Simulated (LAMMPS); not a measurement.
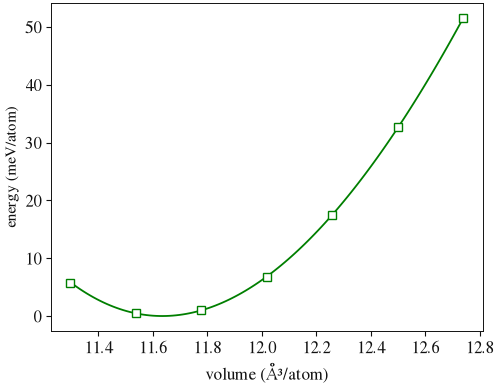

The picture above shows the energy against volume.

Method: interatomic potential or force field; energies at scaled volumes of the given cell, shape and fractions fixed unless a setting frees them, counted from the fit's minimum, third-order Birch-Murnaghan fit (LAMMPS 22 Jul 2025 update 4).

### For which of these solids was it computed?
A. Fe, Im-3m (No. 229)
B. Si, P6_3/mmc (No. 194)
C. GaN, F-43m (No. 216)

A, Fe: energy from 0.56 meV/atom to 51.50 meV/atom, V0 11.63 Å³/atom, B0 182 GPa. The others give: Si, energy from 0.12 meV/atom to 22.90 meV/atom, V0 20.04 Å³/atom, B0 97.7 GPa; GaN, energy from 0.23 meV/atom to 28.58 meV/atom, V0 11.38 Å³/atom, B0 208 GPa.

For Si, limits of the calculation: shape and atomic fractions are frozen while scaling, which makes layered, chain and framework solids too stiff.

Run times: 3 timed runs behind this took 0.1 to 0.13 s of wall time each, on one thread of Arm Neoverse V1 or Arm Neoverse V2. Launch command: `lmp -in in.lammps -log none -nocite`. The hosts were shared with other jobs, which can slow a run.
